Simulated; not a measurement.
# SbIrN3: one candidate of a structure search, part 2 of 3

The task: take a trial cell of SbIrN3 to zero force and stress.

DFT PBE, scalar-relativistic, plane waves, PAW. The steps go on from the part before.

**3. Rough relaxation on the coarse mesh**

Input file input.yaml:

```yaml
crystal:
  lattice:
    - [4.17764397, 0.0, 0.0]
    - [0.0, 2.98161626, 3.06792894]
    - [0.0, -2.98161626, 3.06792894]
  atoms:
    - { symbol: Sb, position: [0.0, 0.94502199, 0.94502199] }
    - { symbol: Ir, position: [0.5, 0.50688303, 0.50688303], spin: 1.0 }
    - { symbol: "N", position: [0.5, 0.032034, 0.56315398] }
    - { symbol: "N", position: [0.5, 0.56315398, 0.032034] }
    - { symbol: "N", position: [0.0, 0.55990601, 0.55990601] }
basis:
  ecutwfc: 420
kpoints:
  mp_grid: { grid: [4, 4, 4] }
hamiltonian:
  xc: pbe
scf:
  occupations: { method: gaussian, width: 0.1 }
  lower_state_search: "off"
output:
  forces: true
  stress: true
  eigenvalues: true
  populations: true
magnetization:
  spin_polarized: true
relax:
  adjacent_minimum: "off"
  f_tol: 0.04
  max_steps: 70
  cell: { stress_tol: 0.4 }
```

Launch:

```console
$ dft run input.yaml --threads 1 --pin off --max-ram 2560MiB --backend cpu --events-out ev --progress --plain --runs-dir out
```

The log of the run:

```text
Warning: RAYON_NUM_THREADS=1 ignored (pool sized by the plan → 1); use --threads N
Engine: dft, aarch64-unknown-linux-gnu
Pseudopotentials: kind: paw
Pseudopotential: Sb, paw, valence charge 15, recommended cutoff 420 eV (normal), Sb.paw
Pseudopotential: Ir, paw, valence charge 17, recommended cutoff 420 eV (normal), Ir.paw
Pseudopotential: N, paw, valence charge 5, recommended cutoff 420 eV (normal), N.paw
Functional definition: PBE
  parameter kappa = 0.804
  parameter beta = 0.06672455060314922
  exchange = pbe_x(kappa = kappa, mu = beta*pi^2/3)
  correlation = pbe_c(beta = beta)
Crystal: 5 atoms, lattice volume = 76.429 Å³
Basis set: ecut = 420 eV, 1475 PW (Γ), exchange–correlation on 60×60×60 points (8 copies of the dense FFT grid, shifted against one another)
Bands: 29, of which v1, the nominal top of the filled ones, is band 24 counted from 1 (23 counted from 0)
Symmetry: 4 space group operations
Space group: Amm2 (ITA 38), of the structure as read, at distance tolerance 4.2e-5 Å
Magnetic group: BNS 38.187 (UNI 285), of the structure as read, at distance tolerance 4.2e-5 Å
k-points: 21 of 64 (time reversal used)
Non-local potential: Sb, projectors of the file, l = 0: 2, l = 1: 2, l = 2: 2, l = 3: 2
Non-local potential: Ir, projectors of the file, l = 0: 3, l = 1: 2, l = 2: 2, l = 3: 1
Non-local potential: N, projectors of the file, l = 0: 2, l = 1: 2, l = 2: 1
PAW form: soft (Blöchl's): semilocal exchange-correlation on the pseudo side does not see the compensation charge
PAW one-centre angular grid: Sb, 590 points (default); XC on 64 Gauss nodes
PAW one-centre angular grid: Ir, 590 points (default); XC on 64 Gauss nodes
PAW one-centre angular grid: N, 110 points (default); XC on 64 Gauss nodes
Initial density: superposition of atomic densities (chi_scale 0.1, normalization cell, long waves kept (reshape's long-wave potential 0.01 eV rms))
Starting moments: Σ|m| = 1 μB on 1 of 5 sites
Initial wavefunctions: pseudopotential atomic-orbital guess
Functional: x = pbe(κ = 0.804, μ = 0.2195149727645171), c = pbe(β = 0.06672455060314922)
SCF iter   1: F=—  HF=-19567.572021 eV  |F-HF|=—  |Δ(HF+E_count)|=         —  Δρ=7.12e-2 (↑7.12e-2 ↓5.48e-2)  dr2=1.68e1  dr2_m=1.51e-1  M=0.796 μB ∫|m|=0.811 μB  β_m=0.30  ethr=3.10e-3  ⟨swp⟩=5.5  Hψ=4551  notcnv=0
preconditioner: auto → Kerker (q_TF=auto, 2.516 Å⁻¹)  [metal: Δε(μ)=0.006 eV  Ē_g=8.329 eV  σ=0.100 eV  W_gap=0.03  n_scr=18 (ndim 8)  ℏωp=22.9 eV  f_vac=0.000  D(μ)=5.39/eV (n_scr^D=56)]
spin=Collinear: Kerker preconditioning applied to the charge; magnetization (m = ρ↑ − ρ↓) channel mixes plain (no charge-response kernel on spin).
SCF iter   2: F=—  HF=-19565.303063 eV  |F-HF|=—  |Δ(HF+E_count)|=    2.27e0  Δρ=2.59e-2 (↑2.45e-2 ↓2.59e-2)  dr2=1.03e0  dr2_m=1.75e-1  M=0.472 μB ∫|m|=0.483 μB  β_m=0.30  ethr=3.10e-3  ⟨swp⟩=2.9  Hψ=2419  notcnv=0  defer=21
SCF iter   3: F=—  HF=-19565.228170 eV  |F-HF|=—  |Δ(HF+E_count)|=   7.49e-2  Δρ=2.00e-2 (↑1.78e-2 ↓2.00e-2)  dr2=5.47e-1  dr2_m=1.05e-1  M=0.440 μB ∫|m|=0.447 μB  β_m=0.30  ethr=2.20e-3  ⟨swp⟩=1.0  Hψ=1334  notcnv=0  defer=20
SCF iter   4: F=—  HF=-19565.140162 eV  |F-HF|=—  |Δ(HF+E_count)|=   8.80e-2  Δρ=1.06e-2 (↑1.06e-2 ↓1.01e-2)  dr2=6.70e-2  dr2_m=6.08e-2  M=0.423 μB ∫|m|=0.427 μB  β_m=0.30  ethr=1.16e-3  ⟨swp⟩=2.2  Hψ=1496  notcnv=0  defer=19
SCF iter   5: F=—  HF=-19565.139274 eV  |F-HF|=—  |Δ(HF+E_count)|=   8.88e-4  Δρ=8.15e-3 (↑8.15e-3 ↓7.28e-3)  dr2=1.12e-2  dr2_m=3.72e-2  M=0.403 μB ∫|m|=0.405 μB  β_m=0.30  ethr=1.43e-4  ⟨swp⟩=1.6  Hψ=1563  notcnv=0  defer=21
SCF iter   6: F=—  HF=-19565.146542 eV  |F-HF|=—  |Δ(HF+E_count)|=   7.27e-3  Δρ=5.93e-3 (↑5.69e-3 ↓5.93e-3)  dr2=3.31e-3  dr2_m=2.32e-2  M=0.395 μB ∫|m|=0.397 μB  β_m=0.30  ethr=2.37e-5  ⟨swp⟩=2.5  Hψ=2059  notcnv=0  defer=21
Mixer restart at iter 6: flushing history
spin-set hold released at iteration 6 (site moments contracting): the magnetisation degrees of freedom join the quasi-Newton model from the next iteration; the mixer history was flushed
SCF iter   7: F=—  HF=-19565.150421 eV  |F-HF|=—  |Δ(HF+E_count)|=   3.88e-3  Δρ=4.77e-3 (↑4.49e-3 ↓4.77e-3)  dr2=1.90e-3  dr2_m=1.48e-2  M=0.389 μB ∫|m|=0.391 μB  β_m=0.61  ethr=7.04e-6  ⟨swp⟩=1.5  Hψ=1314  notcnv=0  defer=21
SCF iter   8: F=—  HF=-19565.159404 eV  |F-HF|=—  |Δ(HF+E_count)|=   8.98e-3  Δρ=1.92e-3 (↑1.92e-3 ↓1.15e-3)  dr2=4.33e-3  dr2_m=1.03e-3  M=0.389 μB ∫|m|=0.402 μB  β_m=0.61  ethr=4.04e-6  ⟨swp⟩=2.0  Hψ=1816  notcnv=0  defer=21
SCF iter   9: F=—  HF=-19565.159709 eV  |F-HF|=—  |Δ(HF+E_count)|=   3.04e-4  Δρ=1.19e-3 (↑1.02e-3 ↓1.19e-3)  dr2=3.65e-4  dr2_m=8.07e-4  M=0.403 μB ∫|m|=0.420 μB  β_m=0.80  ethr=4.04e-6  ⟨swp⟩=2.0  Hψ=1719  notcnv=0  defer=21
SCF iter  10: F=—  HF=-19565.160846 eV  |F-HF|=—  |Δ(HF+E_count)|=   1.14e-3  Δρ=1.03e-3 (↑9.02e-4 ↓1.03e-3)  dr2=5.01e-5  dr2_m=6.47e-4  M=0.457 μB ∫|m|=0.484 μB  β_m=0.90  ethr=7.77e-7  ⟨swp⟩=2.0  Hψ=1830  notcnv=0  defer=21
SCF iter  11: F=—  HF=-19565.162196 eV  |F-HF|=—  |Δ(HF+E_count)|=   1.35e-3  Δρ=8.35e-4 (↑8.35e-4 ↓7.80e-4)  dr2=1.78e-5  dr2_m=4.51e-4  M=0.541 μB ∫|m|=0.579 μB  β_m=0.33  ethr=1.07e-7  ⟨swp⟩=3.3  Hψ=2716  notcnv=0  defer=23
SCF iter  12: F=—  HF=-19565.163324 eV  |F-HF|=—  |Δ(HF+E_count)|=   1.13e-3  Δρ=4.52e-4 (↑4.28e-4 ↓4.52e-4)  dr2=8.38e-5  dr2_m=1.24e-4  M=0.634 μB ∫|m|=0.685 μB  β_m=0.74  ethr=3.78e-8  ⟨swp⟩=3.2  Hψ=2817  notcnv=0  defer=23
SCF iter  13: F=—  HF=-19565.163472 eV  |F-HF|=—  |Δ(HF+E_count)|=   1.47e-4  Δρ=5.15e-4 (↑3.24e-4 ↓5.15e-4)  dr2=2.17e-4  dr2_m=9.18e-5  M=0.728 μB ∫|m|=0.799 μB  β_m=0.61  ethr=3.78e-8  ⟨swp⟩=3.2  Hψ=2839  notcnv=0  defer=23
SCF iter  14: F=—  HF=-19565.163604 eV  |F-HF|=—  |Δ(HF+E_count)|=   1.33e-4  Δρ=1.19e-4 (↑9.13e-5 ↓1.19e-4)  dr2=1.75e-5  dr2_m=4.91e-6  M=0.695 μB ∫|m|=0.759 μB  β_m=0.80  ethr=3.78e-8  ⟨swp⟩=2.8  Hψ=2411  notcnv=0  defer=23
SCF iter  15: F=—  HF=-19565.163478 eV  |F-HF|=—  |Δ(HF+E_count)|=   1.26e-4  Δρ=8.38e-5 (↑7.82e-5 ↓8.38e-5)  dr2=1.11e-6  dr2_m=4.40e-6  M=0.701 μB ∫|m|=0.766 μB  β_m=0.89  ethr=3.72e-8  ⟨swp⟩=2.0  Hψ=1809  notcnv=0  defer=23
SCF iter  16: F=—  HF=-19565.163485 eV  |F-HF|=—  |Δ(HF+E_count)|=   7.31e-6  Δρ=3.44e-5 (↑3.30e-5 ↓3.44e-5)  dr2=1.91e-7  dr2_m=7.65e-7  M=0.688 μB ∫|m|=0.751 μB  β_m=0.94  ethr=2.36e-9  ⟨swp⟩=3.0  Hψ=2629  notcnv=0  defer=23
iter 17 did not close the SCF: its close was put off for a magnetic moment that had not settled (scf_convergence_deferred on its scf_iter line)
SCF iter  17: F=-19565.163487 eV  HF=-19565.163487 eV  |F-HF|=1.50e-8  |Δ(HF+E_count)|=   1.55e-6  Δρ=6.57e-6 (↑5.89e-6 ↓6.57e-6)  dr2=9.13e-9  dr2_m=2.59e-8  M=0.691 μB ∫|m|=0.755 μB  β_m=0.97  ethr=2.13e-10  ⟨swp⟩=8.3  Hψ=5351  notcnv=0
iter 18 did not close the SCF: its close was put off for a magnetic moment that had not settled (scf_convergence_deferred on its scf_iter line)
SCF iter  18: F=-19565.163487 eV  HF=-19565.163487 eV  |F-HF|=2.16e-8  |Δ(HF+E_count)|=   5.11e-8  Δρ=4.21e-6 (↑1.94e-6 ↓4.21e-6)  dr2=2.62e-8  dr2_m=3.06e-9  M=0.692 μB ∫|m|=0.756 μB  β_m=0.91  ethr=1.94e-11  ⟨swp⟩=1.7  Hψ=4244  notcnv=0
iter 19 did not close the SCF: its close was put off for a magnetic moment that had not settled (scf_convergence_deferred on its scf_iter line)
SCF iter  19: F=-19565.163487 eV  HF=-19565.163487 eV  |F-HF|=2.50e-9  |Δ(HF+E_count)|=   1.07e-9  Δρ=1.82e-6 (↑1.82e-6 ↓9.33e-7)  dr2=3.60e-9  dr2_m=9.01e-10  M=0.692 μB ∫|m|=0.756 μB  β_m=0.96  ethr=1.94e-11  ⟨swp⟩=1.1  Hψ=3187  notcnv=0
SCF iter  20: F=-19565.163487 eV  HF=-19565.163487 eV  |F-HF|=6.91e-11  |Δ(HF+E_count)|=   1.11e-9  Δρ=6.02e-7 (↑6.02e-7 ↓3.74e-7)  dr2=2.49e-10  dr2_m=1.34e-10  M=0.692 μB ∫|m|=0.756 μB  ethr=7.67e-12  ⟨swp⟩=1.0  Hψ=3160  notcnv=0
SCF 1 converged in 20 iterations: F = -19565.163487 eV  dr2 = 2.49e-10
relax step   1: F+E_penalty+E_count = -19565.16348693 eV  Δ(F+E_penalty+E_count) = +0.000e0 eV  max|allowed force component| = 2.813e0 eV/Å  Δτ_max = 0.0000 Å  P = -24.488 GPa  Ω = 76.429 Å³  (20 SCF iters, dr2 threshold 1.00e-7 eV, accepted)
[... from here on, the SCF cycles and remarks between the steps are left out ...]
relax step   2: F+E_penalty+E_count = -19566.78651753 eV  Δ(F+E_penalty+E_count) = -1.623e0 eV  max|allowed force component| = 1.680e0 eV/Å  Δτ_max = 0.1803 Å  P = -5.075 GPa  Ω = 67.054 Å³  energy of the carried Pulay correction = +2.403e-2 eV  (13 SCF iters, dr2 threshold 5.00e-7 eV, accepted)
relax step   3: F+E_penalty+E_count = -19566.95191687 eV  Δ(F+E_penalty+E_count) = -1.654e-1 eV  max|allowed force component| = 8.354e-1 eV/Å  Δτ_max = 0.0807 Å  P = +3.938 GPa  Ω = 64.875 Å³  energy of the carried Pulay correction = +3.007e-2 eV  (11 SCF iters, dr2 threshold 5.00e-7 eV, accepted)
relax step   4: F+E_penalty+E_count = -19567.02955659 eV  Δ(F+E_penalty+E_count) = -7.764e-2 eV  max|allowed force component| = 4.349e-1 eV/Å  Δτ_max = 0.0320 Å  P = +2.110 GPa  Ω = 66.124 Å³  energy of the carried Pulay correction = +2.659e-2 eV  (12 SCF iters, dr2 threshold 5.00e-7 eV, accepted)
relax step   5: F+E_penalty+E_count = -19567.13288998 eV  Δ(F+E_penalty+E_count) = -1.033e-1 eV  max|allowed force component| = 2.968e-1 eV/Å  Δτ_max = 0.0659 Å  P = +1.644 GPa  Ω = 69.369 Å³  energy of the carried Pulay correction = +1.781e-2 eV  (10 SCF iters, dr2 threshold 5.00e-7 eV, accepted)
relax step   6: F+E_penalty+E_count = -19567.16817035 eV  Δ(F+E_penalty+E_count) = -3.528e-2 eV  max|allowed force component| = 2.525e-1 eV/Å  Δτ_max = 0.0662 Å  P = +0.782 GPa  Ω = 72.467 Å³  energy of the carried Pulay correction = +9.786e-3 eV  (9 SCF iters, dr2 threshold 5.00e-7 eV, accepted)
relax step   7: F+E_penalty+E_count = -19567.17232248 eV  Δ(F+E_penalty+E_count) = -4.152e-3 eV  max|allowed force component| = 8.478e-2 eV/Å  Δτ_max = 0.0230 Å  P = -0.044 GPa  Ω = 73.382 Å³  energy of the carried Pulay correction = +7.480e-3 eV  (8 SCF iters, dr2 threshold 5.00e-7 eV, accepted)
relax step   8: F+E_penalty+E_count = -19567.17188062 eV  Δ(F+E_penalty+E_count) = +4.419e-4 eV  max|allowed force component| = 2.951e-2 eV/Å  Δτ_max = 0.0087 Å  P = +0.215 GPa  Ω = 73.699 Å³  energy of the carried Pulay correction = +6.687e-3 eV  (8 SCF iters, dr2 threshold 4.49e-7 eV, accepted)
relax step   9: F+E_penalty+E_count = -19567.17146393 eV  Δ(F+E_penalty+E_count) = +4.167e-4 eV  max|allowed force component| = 3.184e-2 eV/Å  Δτ_max = 0.0044 Å  P = -0.377 GPa  Ω = 73.872 Å³  energy of the carried Pulay correction = +6.255e-3 eV  (8 SCF iters, dr2 threshold 5.00e-7 eV, accepted)
relax step  10: F+E_penalty+E_count = -19567.17250247 eV  Δ(F+E_penalty+E_count) = -1.039e-3 eV  max|allowed force component| = 1.420e-2 eV/Å  Δτ_max = 0.0027 Å  P = +0.010 GPa  Ω = 73.621 Å³  energy of the carried Pulay correction = +6.881e-3 eV  (7 SCF iters, dr2 threshold 5.00e-7 eV, accepted)
relax step  11: F+E_penalty+E_count = -19567.18839276 eV  Δ(F+E_penalty+E_count) = -1.589e-2 eV  max|allowed force component| = 1.424e-2 eV/Å  Δτ_max = 0.0000 Å  P = +0.273 GPa  Ω = 73.621 Å³  stress off target by 9.86e-1 GPa  SCF on the basis re-selected at this cell (its energy is not comparable with the rows above)  (7 SCF iters)
relax step  12: F+E_penalty+E_count = -19567.19295434 eV  Δ(F+E_penalty+E_count) = -4.562e-3 eV  max|allowed force component| = 3.393e-2 eV/Å  Δτ_max = 0.0299 Å  P = +0.189 GPa  Ω = 74.877 Å³  energy of the carried Pulay correction = -3.232e-3 eV  (8 SCF iters, dr2 threshold 5.00e-7 eV, accepted)
relax step  13: F+E_penalty+E_count = -19567.19336838 eV  Δ(F+E_penalty+E_count) = -4.140e-4 eV  max|allowed force component| = 1.016e-1 eV/Å  Δτ_max = 0.0682 Å  P = +0.011 GPa  Ω = 77.825 Å³  energy of the carried Pulay correction = -1.060e-2 eV  (9 SCF iters, dr2 threshold 5.00e-7 eV, accepted)
relax step  14: F+E_penalty+E_count = -19567.18994681 eV  Δ(F+E_penalty+E_count) = +3.422e-3 eV  max|allowed force component| = 1.899e-1 eV/Å  Δτ_max = 0.0236 Å  P = -0.532 GPa  Ω = 77.745 Å³  energy of the carried Pulay correction = -1.035e-2 eV  (8 SCF iters, dr2 threshold 5.00e-7 eV, rejected (line search))
relax step  15: F+E_penalty+E_count = -19567.19524419 eV  Δ(F+E_penalty+E_count) = -1.876e-3 eV  max|allowed force component| = 1.541e-2 eV/Å  Δτ_max = 0.0105 Å  P = +0.030 GPa  Ω = 77.533 Å³  energy of the carried Pulay correction = -9.884e-3 eV  (10 SCF iters, accepted)
relax step  16: F+E_penalty+E_count = -19567.21290470 eV  Δ(F+E_penalty+E_count) = -1.766e-2 eV  max|allowed force component| = 1.256e-2 eV/Å  Δτ_max = 0.0000 Å  P = +0.337 GPa  Ω = 77.533 Å³  stress off target by 5.88e-1 GPa  SCF on the basis re-selected at this cell (its energy is not comparable with the rows above)  (6 SCF iters)
relax step  17: F+E_penalty+E_count = -19567.21309477 eV  Δ(F+E_penalty+E_count) = -1.901e-4 eV  max|allowed force component| = 4.130e-2 eV/Å  Δτ_max = 0.0235 Å  P = -0.050 GPa  Ω = 78.728 Å³  energy of the carried Pulay correction = -3.041e-3 eV  (9 SCF iters, dr2 threshold 5.00e-7 eV, accepted)
relax step  18: F+E_penalty+E_count = -19567.21204780 eV  Δ(F+E_penalty+E_count) = +1.047e-3 eV  max|allowed force component| = 2.145e-2 eV/Å  Δτ_max = 0.0137 Å  P = +0.081 GPa  Ω = 79.257 Å³  energy of the carried Pulay correction = -4.384e-3 eV  (8 SCF iters, dr2 threshold 1.07e-7 eV, accepted)
relax step  19: F+E_penalty+E_count = -19567.21779883 eV  Δ(F+E_penalty+E_count) = -5.751e-3 eV  max|allowed force component| = 2.026e-2 eV/Å  Δτ_max = 0.0000 Å  P = +0.173 GPa  Ω = 79.257 Å³  stress off target by 2.51e-1 GPa  SCF on the basis re-selected at this cell (its energy is not comparable with the rows above)  (6 SCF iters)
basis re-selected at this cell: Δ(F+E_penalty+E_count) = -5.751e-3 eV, ΔP = +0.093 GPa vs the last step (what re-selecting the basis moved, of the pressure what is left beyond the Pulay correction that the steps carried, after the strain that the cell walked since its last selection, with what the two solves' SCF thresholds leave and, on support functions, any second-order correction that the steps lacked; it is no measure of the basis error at this ecutwfc). This SCF's stress stands 2.51e-1 GPa from its target on what of the cell is left free (relax.cell.stress_tol is 4.00e-1 GPa) and its largest allowed force component is 2.03e-2 eV/Å (relax.f_tol is 4.00e-2 eV/Å): within both
SCF converged after 6 iterations
Magnetization: -0.0000 μB (23.5000 up, 23.5000 down)
Absolute magnetization: 0.0000 μB (∫|ρ↑−ρ↓|, with the PAW one-centre terms)
Spin contamination: 0.0000 ħ² per cell (⟨S²⟩ above its minimum at these occupations)
Per-site moments (μB) at R_I (Å): [(6.212627579299167e-9, 0.8766403032601555), (-6.41628342947806e-8, 0.7641505050216398), (-1.7525765787554386e-7, 0.7641505050216398), (-1.7525765784607714e-7, 0.7641505050216401), (-1.3349647430983874e-7, 0.7973574834064708)]
Free energy (F): -19567.217799 eV
Harris-Foulkes:  -19567.217799 eV  (|F-HF|=2.14e-9)
Internal energy: -19567.204239 eV  (E = F + TS)
E sigma→0 (E₀):  -19567.211019 eV
Entropy (-TS):   -0.013560 eV (-2.712 meV/atom)
Fermi energy:    9.826533 eV
--- Per-component energies (eV) ---
  E_band       = -512.049296
  E_kinetic    = 1208.016106
  E_local      = -4656.070868  (includes V_loc(G=0)·N_el)
  E_nonlocal   = 575.385008
  E_hartree    = 1880.864868
  E_xc         = -581.436540
  E_vxc        = -618.310203  (∫ρ·V_xc dr)
  E_paw        = -14179.646796  (= ΣΔE_a)
  E_vpaw       = -782.800640  (= ΣTr[D̂ρ^β])
  E_aug_tail   = 0.000299  (compensation charges beyond the density's cutoff)
  E_ewald      = -3814.316317
  E_smearing   = -0.013560  (= −TS)
  E_closure    = -0.000000  (closes the sum)
  Σ components = -19567.217799   (vs F -19567.217799, Δ=0.00e0)
--- Forces (eV/Å), atoms counted from 1 ---
  atom   1  Sb     0.00000000     0.00000000     0.00784763
  atom   2  Ir     0.00000000     0.00000000     0.00853126
  atom   3  N      0.00000000    -0.01994468    -0.01832609
  atom   4  N      0.00000000     0.01994468    -0.01832609
  atom   5  N      0.00000000     0.00000000     0.02026092
  max |Σ_I F_I| component: 1.24e-5 eV/Å
--- Stress (GPa, compression-positive) ---
        0.187660       0.000000       0.000000
        0.000000       0.081743       0.000000
        0.000000       0.000000       0.251025
  P = ⅓ Tr σ = 0.1735 GPa (1.735 kbar)
--- Band table (eV; the first three rows and the last of 42) ---
  k-point 0 ↑: bands = ["-83.7252", "-40.8995", "-40.5133", "-40.4830", "-19.6455", "-19.6204", "-19.6118", "-19.6033", "-19.5732", "-6.9046", "-4.9014", "-4.4793", "1.0845", "3.6814", "3.8638", "4.6515", "5.0273", "5.2437", "5.4295", "5.9616", "7.5405", "8.6966", "9.5939", "10.2397", "11.5777", "11.9762", "12.6985", "12.7901", "13.6379"]
[... 3 lines left out ...]
--- Relaxed structure (16 steps of the walk, 15 accepted, 3 SCFs on fresh bases) ---
  F+E_penalty+E_count = -19567.21779883 eV   max|allowed force component| = 2.026e-2 eV/Å   (the final SCF, on the basis selected at the relaxed cell)
  cell:  # Å, volume = 79.2573 Å³
    - [3.6505396819151685, 0.0, 0.0]
    - [0.0, 2.9793536708423782, 3.643594934000558]
    - [0.0, -2.9793536708423782, 3.643594934000558]
  atoms:
    - { symbol: Sb, position: [-1.4831678113917661e-121, 0.8601126568877648, 0.8601126568877648] }
    - { symbol: Ir, position: [0.5, 0.48116648510061366, 0.48116648510061366] }
    - { symbol: N, position: [0.5, 0.08333668448467346, 0.6139040167031601] }
    - { symbol: N, position: [0.5, 0.6139040167031602, 0.08333668448467335] }
    - { symbol: N, position: [-1.4831678113917661e-121, 0.5684791668237884, 0.5684791668237884] }
--- Löwdin populations: 5 sites ---
  site symbol       q [e]    m [muB]
     0     Sb     13.7250     0.0000
     1     Ir     15.6730    -0.0000
     2      N      5.7580    -0.0000
     3      N      5.7580    -0.0000
     4      N      5.8316    -0.0000
  spilling = 0.005412 (of n_electrons = 47.000000)
```

Run time: 6.8 min. Hardware: 1 thread of Arm Neoverse N1, shared host; peak memory 0.42 GiB.

Step by step:

```
step  E - E(step 1) (eV/cell)  largest force component (eV/Å)  pressure (GPa)  volume (Å³)
   1                   0.0000                          2.8127          -24.49        76.43
   2                  -1.6230                          1.6801           -5.08        67.05
   3                  -1.7884                          0.8354            3.94        64.88
   4                  -1.8661                          0.4349            2.11        66.12
   5                  -1.9694                          0.2968            1.64        69.37
   6                  -2.0047                          0.2525            0.78        72.47
   7                  -2.0088                          0.0848           -0.04        73.38
   8                  -2.0084                          0.0295            0.22        73.70
   9                  -2.0080                          0.0318           -0.38        73.87
  10                  -2.0090                          0.0142            0.01        73.62
  11                  -2.0249                          0.0142            0.27        73.62
  12                  -2.0295                          0.0339            0.19        74.88
  13                  -2.0299                          0.1016            0.01        77.83
  14                  -2.0265                          0.1899           -0.53        77.75
  15                  -2.0318                          0.0154            0.03        77.53
  16                  -2.0494                          0.0126            0.34        77.53
  17                  -2.0496                          0.0413           -0.05        78.73
  18                  -2.0486                          0.0214            0.08        79.26
  19                  -2.0543                          0.0203            0.17        79.26
```

Step 1 is the start. Steps 11, 16, 19 each repeat the geometry before them on a plane-wave basis chosen anew, so the energy can jump there without any move. Step 14 was tried and not accepted. The walk judges its steps with a correction for the finite basis (Pulay term) that this column leaves out, so accepted steps can climb here and lower ones be refused.

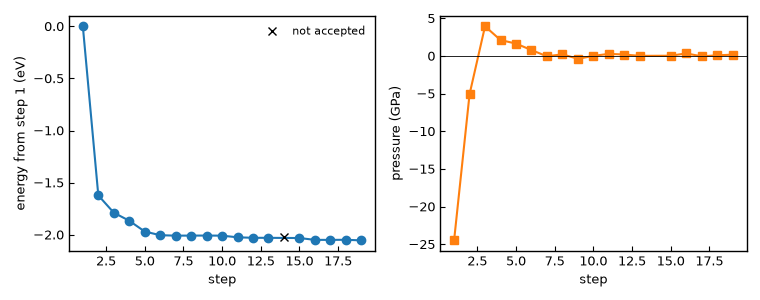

Energy and pressure along the relaxation.

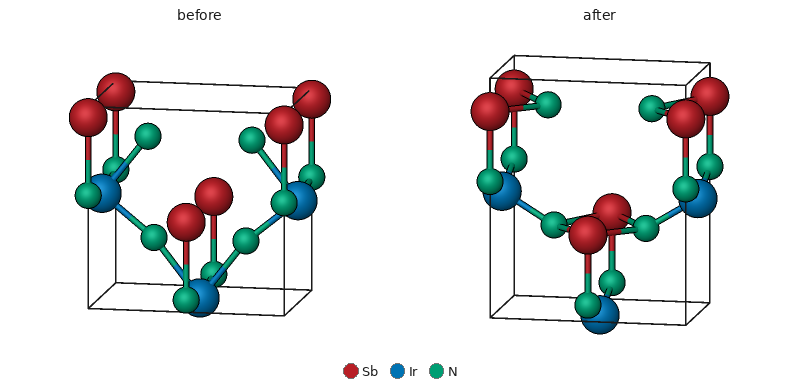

The structure before (left) and after (right) the relaxation, drawn at the same scale.

Lengths and angles in the start's conventional setting:

|  | before | after | change |
| --- | --- | --- | --- |
| a (Å) | 4.178 | 3.651 | -12.6 % |
| b (Å) | 5.963 | 5.959 | -0.1 % |
| c (Å) | 6.136 | 7.287 | +18.8 % |
| volume (Å³/atom) | 15.29 | 15.85 | +3.7 % |
| shortest distance (Å) | 2.039 | 1.852 | -9.1 % |
| space group (0.01 Å) | Amm2 | Amm2 | same |

Forces and stress were held to the start's 4 operations: a distortion of lower symmetry was not tested.

Per atom:

```tsv
atom	Löwdin electrons
Sb1	13.73
Ir2	15.67
N3	5.76
N4	5.76
N5	5.83
```

The Löwdin counts miss 0.25 of the 47 electrons, which the atomic orbitals do not span, so they are no charges.

[end of part 2 of 3]
